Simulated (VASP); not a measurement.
# Counting the atoms in a cell of AlFe

AlFe (space group Pm3̄m, No. 221), a = 2.840 Å. The picture shows the structure after relaxing cell and atoms with PBEsol in VASP.

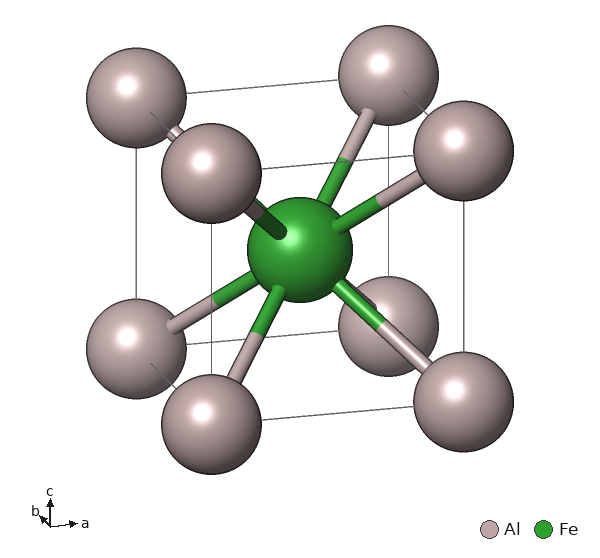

The picture shows more atoms than one cell owns: a corner is shared by eight cells, an edge by four and a face by two. That gives:

| element | place | drawn | share of each | atoms |
| --- | --- | --- | --- | --- |
| Al | at a corner | 8 | 1/8 | 1 |
| Fe | inside | 1 | 1 | 1 |

So the cell holds 1 Al and 1 Fe, which is one formula unit of AlFe.

Its volume is 22.91 Å³ and the atoms in it weigh 82.83 u, so the density is 82.83 × 1.6605 / 22.91 = 6.00 g/cm³.

Measured cost: 8 s on 4 MPI ranks of Intel Xeon 6975P-C (Granite Rapids), shared host (VASP, cell relaxation, PBEsol, spin-polarised, AlFe, 2 atoms, k-mesh 16×16×16, cutoff 270 eV).
